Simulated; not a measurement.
# BN: random packings, part 2 of 2

This session takes BN and sets out to see where random packings of this composition relax to.

DFT PBE+D3(BJ), scalar-relativistic, plane waves, PAW. Earlier steps stand in the parts before.

## 4. Single point of the final cell

The relaxation was cut short, so this is its last accepted step.

input.yaml reads:

```yaml
crystal:
  lattice:
    - [2.589637, -0.431908, -0.711613]
    - [-0.398044, 4.644203, -0.202359]
    - [-0.698943, -0.319966, 6.367653]
  atoms:
    - { symbol: B, position: [0.6590289487, 0.9570074922, 0.2799035419] }
    - { symbol: B, position: [0.8705547633, 0.4362836676, 0.1024360789] }
    - { symbol: B, position: [0.6882232969, 0.765376107, 0.7891194711] }
    - { symbol: B, position: [0.3714876772, 0.7955591274, 0.5134037863] }
    - { symbol: B, position: [0.3177135599, 0.2013186076, 0.73347157] }
    - { symbol: "N", position: [0.6589737333, 0.4763832794, 0.8675136506] }
    - { symbol: "N", position: [0.2831341415, 0.6695327994, 0.2752269312] }
    - { symbol: "N", position: [0.1385238342, 0.0612275335, 0.4987747357] }
    - { symbol: "N", position: [0.290952894, 0.9734312786, 0.8788648907] }
    - { symbol: "N", position: [0.5892640509, 0.1335147025, 0.1091047827] }
basis:
  ecutwfc: 420
kpoints:
  mp_grid: { grid: [8, 4, 3] }
hamiltonian:
  xc: pbe
  dispersion: d3bj
scf:
  occupations: { method: gaussian, width: 0.02 }
  n_extra_bands: 8
output:
  forces: true
  stress: true
  eigenvalues: true
  populations: true
  dos:
    method: { smearing: { sigma: 0.1, scheme: gaussian } }
    projected: true
    de: 0.02
```

The run is started by

```bash
dft run input.yaml --threads 2 --pin off --max-ram 4096MiB --backend cpu --events-out ev --progress --plain --runs-dir out
```

What it wrote (excerpt; [...] marks lines left out):

```text
Warning: RAYON_NUM_THREADS=2 ignored (pool sized by the plan → 2); use --threads N
scf.n_extra_bands = 8 over 20 filled bands (N_el = 40.0): the run solves 28 bands
[...]
Pseudopotentials: kind: paw
Pseudopotential: B, paw, valence charge 3, recommended cutoff 420 eV (normal), B.paw
Pseudopotential: N, paw, valence charge 5, recommended cutoff 420 eV (normal), N.paw
Functional definition: PBE
[...]
Crystal: 10 atoms, lattice volume = 72.858 Å³
Basis set: ecut = 420 eV, 1423 PW (Γ), exchange–correlation on 40×64×90 points (8 copies of the dense FFT grid, shifted against one another)
Bands: 28, of which v1, the nominal top of the filled ones, is band 20 counted from 1 (19 counted from 0)
Symmetry: 1 space group operations
Space group: P1 (ITA 1), of the structure as read, at distance tolerance 4.2e-5 Å
k-points: 50 of 96 (time reversal used)
[...]
  atom   2  B     -0.02618133     0.36703964    -0.31440593
  atom   3  B     -0.35619907    -0.02714746     0.22897211
  atom   4  B      0.10595407    -0.04270798    -0.36361062
  atom   5  B      0.23365507     0.09916049    -0.47974482
  atom   6  N     -0.30008942     0.33082722    -0.00132362
  atom   7  N      0.14923048     0.33769198     0.57026307
  atom   8  N     -0.30618115    -0.36785276     0.24555556
[...]
--- Stress (GPa, compression-positive) ---
       16.044721      -2.141648      -6.414157
       -2.141681       1.556887      -5.162729
       -6.414149      -5.162750      13.853001
  P = ⅓ Tr σ = 10.4849 GPa (104.849 kbar)
--- Band table (eV; the first three rows and the last of 50) ---
[... band rows left out ...]
[...]
--- Löwdin populations: 10 sites ---
  site symbol       q [e]
     0      B      2.6041
     1      B      2.6492
     2      B      2.8700
     3      B      2.7210
     4      B      2.6196
     5      N      5.3029
     6      N      5.3690
     7      N      5.3502
     8      N      5.0974
     9      N      5.1655
  spilling = 0.006279 (of n_electrons = 40.000000)
```

Wall time 5.9 s (2 threads of Arm Neoverse V2, shared host); peak memory 0.34 GiB.

By site:

```
atom  Löwdin electrons
  B1              2.60
  B2              2.65
  B3              2.87
  B4              2.72
  B5              2.62
  N6              5.30
  N7              5.37
  N8              5.35
  N9              5.10
 N10              5.17
```

The Löwdin counts miss 0.25 of the 40 electrons, which the atomic orbitals do not span, so they are no charges.

States per atom in windows of 1 eV from the Fermi level (dos.tsv, pdos.tsv; Gaussians of 0.1 eV), as far up as the solved bands hold all states:

```
from  to  total   N 2p   B 2p   B 2s   N 2s
  -8  -7  0.339  0.210  0.091  0.027  0.010
  -7  -6  0.341  0.222  0.092  0.018  0.007
  -6  -5  0.353  0.234  0.094  0.017  0.006
  -5  -4  0.290  0.190  0.080  0.012  0.006
  -4  -3  0.279  0.190  0.072  0.009  0.007
  -3  -2  0.223  0.150  0.059  0.008  0.004
  -2  -1  0.238  0.172  0.054  0.007  0.003
  -1   0  0.022  0.019  0.003  0.000  0.000
   0   1  0.001  0.000  0.001  0.000  0.000
   1   2  0.086  0.014  0.062  0.004  0.004
   2   3  0.196  0.038  0.135  0.009  0.008
   3   4  0.184  0.036  0.124  0.009  0.008
   4   5  0.171  0.039  0.103  0.009  0.012
   5   6  0.240  0.075  0.106  0.014  0.030
```

The projections are the largest ones alone and need not add up to the total; deeper states lie under the table's range.

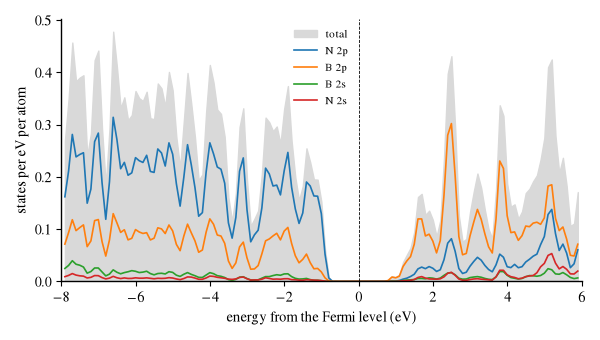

Total and projected density of states; the dashed line is the Fermi level, which lies in the gap where there is one.

## 5. Variant: preconditioner resta

Edit input.yaml of step 4 so:

```diff
@@ -25,11 +25,6 @@
   occupations: { method: gaussian, width: 0.02 }
-  n_extra_bands: 8
+  mixing: { preconditioner: resta }
 output:
   forces: true
+  eigenvalues: true
   stress: true
-  eigenvalues: true
-  populations: true
-  dos:
-    method: { smearing: { sigma: 0.1, scheme: gaussian } }
-    projected: true
-    de: 0.02
```

The run is started by

```bash
dft run input.yaml --threads 2 --pin off --max-ram 4096MiB --backend cpu --events-out ev --progress --plain --runs-dir out
```

What it wrote (excerpt; [...] marks lines left out):

```text
Warning: RAYON_NUM_THREADS=2 ignored (pool sized by the plan → 2); use --threads N
[...]
[... 4 set-up lines as earlier in the session ...]
[...]
Crystal: 10 atoms, lattice volume = 72.858 Å³
Basis set: ecut = 420 eV, 1423 PW (Γ), exchange–correlation on 40×64×90 points (8 copies of the dense FFT grid, shifted against one another)
Bands: 30, of which v1, the nominal top of the filled ones, is band 20 counted from 1 (19 counted from 0)
[... 2 set-up lines as earlier in the session ...]
k-points: 50 of 96 (time reversal used)
[...]
SCF converged after 8 iterations
Free energy (F): -2705.432923 eV
[...]
E sigma→0 (E₀):  -2705.432923 eV
Fermi energy:    9.530130 eV
[...]
--- Forces (eV/Å), atoms counted from 1 ---
  atom   1  B     -0.01201993     0.13880789    -0.06342797
  atom   2  B     -0.02620808     0.36703832    -0.31443824
  atom   3  B     -0.35620755    -0.02708922     0.22900464
  atom   4  B      0.10587794    -0.04265403    -0.36359860
  atom   5  B      0.23354529     0.09912726    -0.47986829
  atom   6  N     -0.30008894     0.33083631    -0.00125615
  atom   7  N      0.14924794     0.33780162     0.57021388
  atom   8  N     -0.30622676    -0.36782798     0.24551797
[...]
--- Stress (GPa, compression-positive) ---
       16.044442      -2.141302      -6.414273
       -2.141336       1.556982      -5.162660
       -6.414263      -5.162679      13.852731
  P = ⅓ Tr σ = 10.4847 GPa (104.847 kbar)
--- Band table (eV; the first three rows and the last of 50) ---
[... band rows left out ...]
[...]
```

Wall time 4.6 s (2 threads of Arm Neoverse V2, shared host); peak memory 0.34 GiB.

```
    run     ending  energy change  pressure (GPa)  gap (eV)  force (eV/Å)  cycles   time
 step 4  converged              0            10.5      1.85          0.68       8  5.9 s
variant  converged   0.0 meV/atom            10.5      1.85          0.68       8  4.6 s
```

Energy and cycle count are those of the reference, so the change (mixing) left the result and the number of cycles as they were.

In this step's main run the largest force is 0.68 eV/Å and the pressure 10.5 GPa.

Neighbours within 1.2 times the sum of the covalent radii:

```
atom → neighbour  mean count  mean length (Å)  spread (Å)
           B → B        0.40             1.70        0.00
           B → N        2.80             1.49        0.10
           N → B        2.80             1.49        0.10
           N → N        0.40             1.44        0.00
```

Coordination numbers: B 3-fold × 4, 4-fold × 1; N 3-fold × 4, 4-fold × 1.

Angles between such bonds (mean ± spread): 116 ± 12° at B, 115 ± 15° at N.

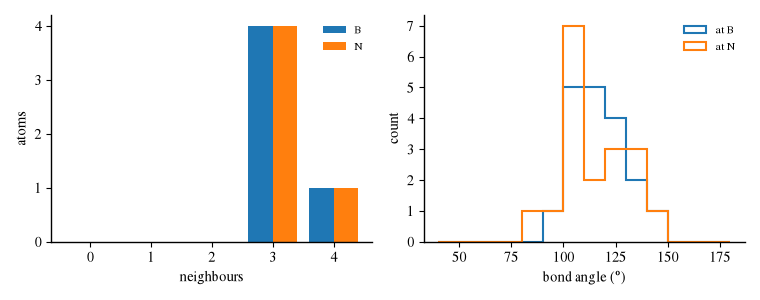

Coordination numbers (left) and bond angles (right) in the final cell.

* energy over the crystal (meV/atom): 800
* volume over the crystal's (ratio): 0.813
* gap on the mesh (eV): 1.85

## 6. Results

What follows sums up all 2 parts.

| quantity | value |
| --- | --- |
| atoms packed at random at 1.16 times the crystal's volume (run before this session) | energy over the crystal 368 meV/atom; volume over the crystal's 0.939; gap on the mesh 2.26 eV |
| atoms packed at random at 1.25 times the crystal's volume (run before this session) | energy over the crystal 1 meV/atom; volume over the crystal's 1.002; gap on the mesh 4.07 eV |
| atoms packed at random at 1.25 times the crystal's volume (relaxation cut short) (not at rest: largest force 0.68 eV/Å) | energy over the crystal 800 meV/atom; volume over the crystal's 0.813; gap on the mesh 1.85 eV |
| step 5, run with preconditioner resta (against step 4) | 0.0 meV/atom |

The cells end 1 to 800 meV/atom above the crystal (R3m); the lowest cell has found its way back to the crystal's energy, as a small cell can. The crystal's gap of 4.24 eV becomes 1.85 to 4.07 eV. In the last cell 4 of 5 B atoms have 3 neighbours. Where the relaxation was cut short, forces remain and the energy is an upper bound. Each cell is a single random draw in a small box, so another draw would give other numbers. The crystal stands on its own mesh, so a few meV/atom of the differences may come from the meshes.

The gaps are Kohn-Sham values of a semilocal functional, not quasiparticle or optical gaps. Such gaps usually fall short of the measured ones.
